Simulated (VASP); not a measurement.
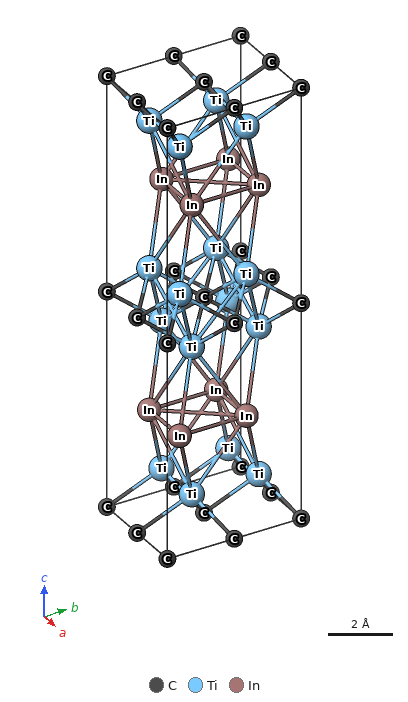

The structure as given in the input (ball-and-stick view of the cell of the calculation, seen slightly off an axis). An atom can appear more than once, as a periodic image.

## Run report: Ti2InC, core levels calculation (part 1 of 4)

System: Ti2InC (P6₃/mmc, 32 atoms in the cell).
Method: Kohn-Sham DFT of a periodic cell, PBEsol, VASP PAW PBE potentials, recommended, no spin polarisation (VASP 6.6.1).

The structure derives from a Materials Project entry.

## OSZICAR
```
N       E                     dE             d eps       ncg     rms          rms(c)
DAV:   1     0.505963725845E+04    0.50596E+04   -0.14917E+05  6698   0.224E+03
DAV:   2     0.685313364972E+03   -0.43743E+04   -0.42877E+04  6698   0.703E+02
DAV:   3    -0.214511950649E+03   -0.89983E+03   -0.85698E+03  8058   0.282E+02
DAV:   4    -0.380081321913E+03   -0.16557E+03   -0.16180E+03 10452   0.104E+02
DAV:   5    -0.398011333332E+03   -0.17930E+02   -0.17813E+02 11012   0.311E+01    0.709E+01
DAV:   6    -0.313638885504E+03    0.84372E+02   -0.55829E+02  9468   0.630E+01    0.230E+01
DAV:   7    -0.317247059292E+03   -0.36082E+01   -0.82391E+01  9500   0.209E+01    0.132E+01
DAV:   8    -0.318207258364E+03   -0.96020E+00   -0.22850E+01  9628   0.110E+01    0.123E+01
DAV:   9    -0.316532798237E+03    0.16745E+01   -0.13955E+01  9524   0.717E+00    0.701E+00
DAV:  10    -0.316500833066E+03    0.31965E-01   -0.30310E+00  8884   0.504E+00    0.293E+00
DAV:  11    -0.316454241960E+03    0.46591E-01   -0.11025E+00  9788   0.447E+00    0.242E+00
DAV:  12    -0.316420366445E+03    0.33876E-01   -0.19481E-01  9388   0.154E+00    0.154E+00
DAV:  13    -0.316426016381E+03   -0.56499E-02   -0.42182E-02  9204   0.701E-01    0.714E-01
DAV:  14    -0.316426898011E+03   -0.88163E-03   -0.96891E-03  9828   0.402E-01    0.209E-01
DAV:  15    -0.316426911352E+03   -0.13340E-04   -0.39228E-03  9260   0.320E-01    0.147E-01
DAV:  16    -0.316426703110E+03    0.20824E-03   -0.13754E-03  9452   0.183E-01    0.613E-02
DAV:  17    -0.316426697354E+03    0.57563E-05   -0.33745E-04  9764   0.516E-02    0.274E-02
DAV:  18    -0.316426690356E+03    0.69974E-05   -0.42259E-05  9188   0.264E-02    0.139E-02
DAV:  19    -0.316426691037E+03   -0.68077E-06   -0.59722E-06  7564   0.795E-03
   1 F= -.31642669E+03 E0= -.31642229E+03  d E =-.131938E-01
```

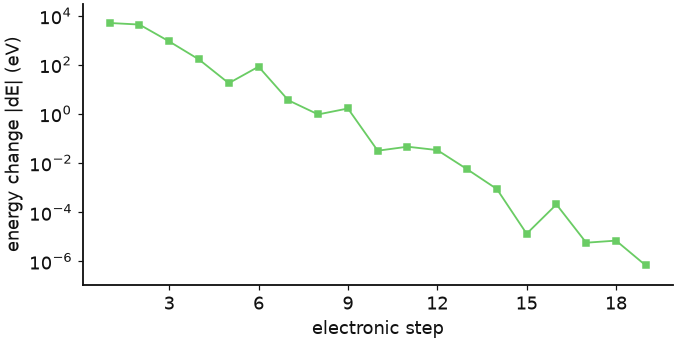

Convergence of the self-consistent field: energy change |dE| against the electronic step. It takes 19 electronic steps. The density is held fixed in the first few steps, and dE rises again when its update begins.

## Parts of OUTCAR
```
SYSTEM = Ti2InC
   PREC = Accurate
   ENCUT = 520
   EDIFF = 1E-6
   ISMEAR = 1
   LREAL = .False.
   LASPH = .True.
   NELM = 60
   ISIF = 2
   GGA = PS
   NELECT = 329.0

 ion  position               nearest neighbor table
   1  0.000  0.000  0.500-  11 2.13  22 2.13  21 2.13  12 2.13   9 2.13  24 2.13
   2  0.000  0.500  0.500-  12 2.13  21 2.13  11 2.13  22 2.13  10 2.13  23 2.13
   3  0.500  0.000  0.500-   9 2.13  24 2.13  23 2.13  10 2.13  11 2.13  22 2.13
   4  0.500  0.500  0.500-  10 2.13  23 2.13   9 2.13  24 2.13  12 2.13  21 2.13
   5  0.000  0.000  0.000-  15 2.13  18 2.13  17 2.13  16 2.13  13 2.13  20 2.13
   6  0.000  0.500  0.000-  16 2.13  17 2.13  15 2.13  18 2.13  14 2.13  19 2.13
   7  0.500  0.000  0.000-  13 2.13  20 2.13  19 2.13  14 2.13  15 2.13  18 2.13
   8  0.500  0.500  0.000-  14 2.13  19 2.13  13 2.13  20 2.13  16 2.13  17 2.13
   9  0.333  0.167  0.579-   3 2.13   4 2.13   1 2.13  22 2.87  23 2.87  21 2.87  30 3.02  31 3.02
                            29 3.02
  10  0.333  0.667  0.579-   4 2.13   3 2.13   2 2.13  21 2.87  24 2.87  22 2.87  29 3.02  32 3.02
                            30 3.02
  11  0.833  0.167  0.579-   1 2.13   2 2.13   3 2.13  24 2.87  21 2.87  23 2.87  32 3.02  29 3.02
                            31 3.02
  12  0.833  0.667  0.579-   2 2.13   1 2.13   4 2.13  23 2.87  22 2.87  24 2.87  31 3.02  30 3.02
                            32 3.02
  13  0.333  0.167  0.921-   7 2.13   8 2.13   5 2.13  18 2.87  19 2.87  17 2.87  30 3.02  31 3.02
                            29 3.02
  14  0.333  0.667  0.921-   8 2.13   7 2.13   6 2.13  17 2.87  20 2.87  18 2.87  29 3.02  32 3.02
                            30 3.02
  15  0.833  0.167  0.921-   5 2.13   6 2.13   7 2.13  20 2.87  17 2.87  19 2.87  32 3.02  29 3.02
                            31 3.02
  16  0.833  0.667  0.921-   6 2.13   5 2.13   8 2.13  19 2.87  18 2.87  20 2.87  31 3.02  30 3.02
                            32 3.02
  17  0.167  0.333  0.079-   6 2.13   5 2.13   8 2.13  14 2.87  15 2.87  13 2.87  26 3.02  27 3.02
                            25 3.02
  18  0.167  0.833  0.079-   5 2.13   6 2.13   7 2.13  13 2.87  16 2.87  14 2.87  25 3.02  28 3.02
                            26 3.02
  19  0.667  0.333  0.079-   8 2.13   7 2.13   6 2.13  16 2.87  13 2.87  15 2.87  28 3.02  25 3.02
                            27 3.02
  20  0.667  0.833  0.079-   7 2.13   8 2.13   5 2.13  15 2.87  14 2.87  16 2.87  27 3.02  26 3.02
                            28 3.02
  21  0.167  0.333  0.421-   2 2.13   1 2.13   4 2.13  10 2.87  11 2.87   9 2.87  26 3.02  27 3.02
                            25 3.02
  22  0.167  0.833  0.421-   1 2.13   2 2.13   3 2.13   9 2.87  12 2.87  10 2.87  25 3.02  28 3.02
                            26 3.02
  23  0.667  0.333  0.421-   4 2.13   3 2.13   2 2.13  12 2.87   9 2.87  11 2.87  28 3.02  25 3.02
                            27 3.02
  24  0.667  0.833  0.421-   3 2.13   4 2.13   1 2.13  11 2.87  10 2.87  12 2.87  27 3.02  26 3.02
                            28 3.02
  25  0.333  0.167  0.250-  18 3.02  22 3.02  19 3.02  23 3.02  17 3.02  21 3.02  26 3.14  26 3.14
                            28 3.14  28 3.14  27 3.14  27 3.14
  26  0.333  0.667  0.250-  17 3.02  21 3.02  20 3.02  24 3.02  22 3.02  18 3.02  25 3.14  25 3.14
                            27 3.14  27 3.14  28 3.14  28 3.14
  27  0.833  0.167  0.250-  20 3.02  24 3.02  21 3.02  17 3.02  23 3.02  19 3.02  28 3.14  28 3.14
                            26 3.14  26 3.14  25 3.14  25 3.14
  28  0.833  0.667  0.250-  19 3.02  23 3.02  22 3.02  18 3.02  20 3.02  24 3.02  27 3.14  27 3.14
                            25 3.14  25 3.14  26 3.14  26 3.14
  29  0.167  0.333  0.750-  10 3.02  14 3.02  11 3.02  15 3.02   9 3.02  13 3.02  30 3.14  30 3.14
                            32 3.14  32 3.14  31 3.14  31 3.14
  30  0.167  0.833  0.750-   9 3.02  13 3.02  12 3.02  16 3.02  14 3.02  10 3.02  29 3.14  29 3.14
                            31 3.14  31 3.14  32 3.14  32 3.14
  31  0.667  0.333  0.750-  12 3.02  16 3.02  13 3.02   9 3.02  15 3.02  11 3.02  32 3.14  32 3.14
                            30 3.14  30 3.14  29 3.14  29 3.14
  32  0.667  0.833  0.750-  11 3.02  15 3.02  14 3.02  10 3.02  12 3.02  16 3.02  31 3.14  31 3.14
                            29 3.14  29 3.14  30 3.14  30 3.14

  LATTYP: Found a hexagonal cell.
 ALAT       =     6.2711796130
 C/A-ratio  =     2.2532464547

  Lattice vectors:

 A1 = (   6.2711796130,   0.0000000000,   0.0000000000)
 A2 = (  -3.1355898060,   5.4310008560,   0.0000000000)
 A3 = (   0.0000000000,   0.0000000000,  14.1305132300)

Analysis of symmetry for initial positions (statically):
=====================================================================
 Subroutine PRICEL returns:
 Original cell was already a primitive cell.

 Routine SETGRP: Setting up the symmetry group for a
 hexagonal supercell.

 Subroutine GETGRP returns: Found 12 space group operations
 (whereof 12 operations were pure point group operations)
 out of a pool of 24 trial point group operations.

The static configuration has the point symmetry D_3d.

Analysis of symmetry for dynamics (positions and initial velocities):
=====================================================================
 Subroutine PRICEL returns:
 Original cell was already a primitive cell.

 Routine SETGRP: Setting up the symmetry group for a
 hexagonal supercell.

 Subroutine GETGRP returns: Found 12 space group operations
 (whereof 12 operations were pure point group operations)
 out of a pool of 24 trial point group operations.

The dynamic configuration has the point symmetry D_3d.

 Subroutine INISYM returns: Found 12 space group operations
 (whereof 12 operations are pure point group operations),
 and found     1 'primitive' translations

----------------------------------------------------------------------------------------

                                     Primitive cell

  volume of cell :     481.2681

  direct lattice vectors                    reciprocal lattice vectors
     6.271179613  0.000000000  0.000000000     0.159459633  0.092064062  0.000000000
    -3.135589806  5.431000856  0.000000000     0.000000000  0.184128124  0.000000000
     0.000000000  0.000000000 14.130513230     0.000000000  0.000000000  0.070768838

  length of vectors
     6.271179613  6.271179612 14.130513230     0.184128124  0.184128124  0.070768838

  position of ions in fractional coordinates (direct lattice)
     0.000000000  0.000000000  0.500000000
     0.000000000  0.500000000  0.500000000
     0.500000000  0.000000000  0.500000000
     0.500000000  0.500000000  0.500000000
     0.000000000  0.000000000  0.000000000
     0.000000000  0.500000000  0.000000000
     0.500000000  0.000000000  0.000000000
     0.500000000  0.500000000  0.000000000
     0.333333335  0.166666665  0.578760470
     0.333333335  0.666666665  0.578760470
     0.833333335  0.166666665  0.578760470
     0.833333335  0.666666665  0.578760470
     0.333333335  0.166666665  0.921239530
     0.333333335  0.666666665  0.921239530
     0.833333335  0.166666665  0.921239530
     0.833333335  0.666666665  0.921239530
     0.166666665  0.333333335  0.078760470
     0.166666665  0.833333335  0.078760470
     0.666666665  0.333333335  0.078760470
     0.666666665  0.833333335  0.078760470
     0.166666665  0.333333335  0.421239530
     0.166666665  0.833333335  0.421239530
     0.666666665  0.333333335  0.421239530
     0.666666665  0.833333335  0.421239530
     0.333333335  0.166666665  0.250000000
     0.333333335  0.666666665  0.250000000
     0.833333335  0.166666665  0.250000000
     0.833333335  0.666666665  0.250000000
     0.166666665  0.333333335  0.750000000
     0.166666665  0.833333335  0.750000000
     0.666666665  0.333333335  0.750000000
     0.666666665  0.833333335  0.750000000

  ion indices of the primitive-cell ions
   primitive index   ion index
                 1           1
                 2           2
                 3           3
                 4           4
                 5           5
                 6           6
                 7           7
                 8           8
                 9           9
                10          10
                11          11
                12          12
                13          13
                14          14
                15          15
                16          16
                17          17
                18          18
                19          19
                20          20
                21          21
                22          22
                23          23
                24          24
                25          25
                26          26
                27          27
                28          28
                29          29
                30          30
                31          31
                32          32

----------------------------------------------------------------------------------------

 KPOINTS: Automatic mesh

Automatic generation of k-mesh.
 Grid dimensions read from file:
 generate k-points for:    6    6    3

 Generating k-lattice:

  Cartesian coordinates                     Fractional coordinates (reciprocal lattice)
     0.026576606  0.015344010  0.000000000     0.166666667  0.000000000  0.000000000
     0.000000000  0.030688021  0.000000000     0.000000000  0.166666667  0.000000000
     0.000000000  0.000000000  0.023589613     0.000000000  0.000000000  0.333333333

  Length of vectors
     0.030688021  0.030688021  0.023589613

  Shift w.r.t. Gamma in fractional coordinates (k-lattice)
     0.000000000  0.000000000  0.000000000

 Subroutine IBZKPT returns following result:
 ===========================================

 Found     17 irreducible k-points:

 Following reciprocal coordinates:
            Coordinates               Weight
  0.000000  0.000000  0.000000      1.000000
  0.166667  0.000000  0.000000      6.000000
  0.333333  0.000000  0.000000      6.000000
  0.500000  0.000000  0.000000      3.000000
  0.166667  0.166667  0.000000      6.000000
  0.333333  0.166667  0.000000     12.000000
  0.333333  0.333333  0.000000      2.000000
  0.000000  0.000000  0.333333      2.000000
  0.166667  0.000000  0.333333      6.000000
  0.000000  0.166667  0.333333      6.000000
  0.333333  0.000000  0.333333      6.000000
  0.000000  0.333333  0.333333      6.000000
  0.500000  0.000000  0.333333      6.000000
  0.166667  0.166667  0.333333     12.000000
  0.333333  0.166667  0.333333     12.000000
 -0.166667  0.500000  0.333333     12.000000
  0.333333  0.333333  0.333333      4.000000
   k-points           NKPTS =     17   k-points in BZ     NKDIM =     17   number of bands    NBANDS=    197
   number of dos      NEDOS =    301   number of ions     NIONS =     32
   total plane-waves  NPLWV = 248832
   dimension x,y,z NGX =    48 NGY =   48 NGZ =  108
   dimension x,y,z NGXF=    96 NGYF=   96 NGZF=  216
   ions per type =               1   7  16   8
   NGX,Y,Z   is equivalent  to a cutoff of  12.72, 12.72, 12.71 a.u.
   NGXF,Y,Z  is equivalent  to a cutoff of  25.45, 25.45, 25.41 a.u.
 SYSTEM =  Ti2InC
   PREC   = accura    normal or accurate (medium, high low for compatibility)
   ISTART =      0    job   : 0-new  1-cont  2-samecut
   ICHARG =      2    charge: 1-file 2-atom 10-const
   ISPIN  =      1    spin polarized calculation?
   LNONCOLLINEAR =      F non collinear calculations
   LSORBIT =      F    spin-orbit coupling
   LASPH  =      T    aspherical Exc in radial PAW
   ENCUT  =  520.0 eV  38.22 Ry    6.18 a.u.  11.66 11.66 26.27*2*pi/ulx,y,z
   NELM   =     60;   NELMIN=  2; NELMDL= -5     # of ELM steps
   EDIFF  = 0.1E-05   stopping-criterion for ELM
   LREAL  =      F    real-space projection
   EDIFFG = 0.1E-04   stopping-criterion for IOM
   NSW    =      0    number of steps for IOM
   IBRION =     -1    ionic relax: 0-MD 1-quasi-New 2-CG
   NFREE  =      0    steps in history (QN), initial steepest desc. (CG)
   ISIF   =      2    stress and relaxation
   ISYM   =      2    0-nonsym 1-usesym 2-fastsym
   POTIM  = 0.5000    time-step for ionic-motion
   TEBEG  =    0.0;   TEEND  =   0.0 temperature during run
   PSTRESS=    0.0 pullay stress
   NELECT =     329.0000    total number of electrons
   NUPDOWN=      -1.0000    fix difference up-down
   EMIN   =  10.00;   EMAX   =-10.00  energy-range for DOS
   EFERMI =   0.00;   METHOD = LEGACY
   ISMEAR =     1;   SIGMA  =   0.10  broadening in eV -4-tet -1-fermi 0-gaus
   EFERMI_NEDOS =   21; number of points for ismear=-14 and -15
   IALGO  =     38    algorithm
   IMIX   =      4    mixing-type and parameters
     AMIX     =   0.40;   BMIX     =  1.00
     AMIX_MAG =   1.60;   BMIX_MAG =  1.00
  volume/ion in A,a.u.               =      15.04       101.49
  Fermi-wavevector in a.u.,A,eV,Ry     =   1.442152  2.725273 28.297440  2.079803
  Thomas-Fermi vector in A             =   2.560704
   LORBIT       =      0    0 simple, 1 ext, 2 COOP (PROOUT), +10 PAW based schemes
   GGA     = PS    functional components
   LHFCALC =     F    Hartree Fock is set to
   AEXX    =    0.0000 exact exchange contribution
   IVDW    =     0    specifies the selected vdW correction
   LEPSILON=     F    determine dielectric tensor
   LRPA    =     F    only Hartree local field effects (RPA)
 non-spin polarized calculation
 Methfessel and Paxton  Order N= 1 SIGMA  =   0.10
  energy-cutoff  :      520.00
  volume of cell :      481.27
 maximum number of plane-waves:     12982
 NGX is ok and might be reduce to    48
   NGX = 23   NGY = 23   NGZ = 53

 number of electron     329.0000095 magnetization

 Free energy of the ion-electron system (eV)
  ---------------------------------------------------
  ext. energy  EPLUGINS =         0.00000000
  ---------------------------------------------------
  free energy    TOTEN  =      -316.42669104 eV

  energy without entropy =     -316.41349724  energy(sigma->0) =     -316.42229311
```

Cost: the VASP run behind this (32 atoms in its input) took 23 min on 8 MPI ranks of Intel Xeon Platinum 8375C (Ice Lake). Command: `mpirun -np 8 vasp_std > vasp.out`. The host was shared, so the time is rough.
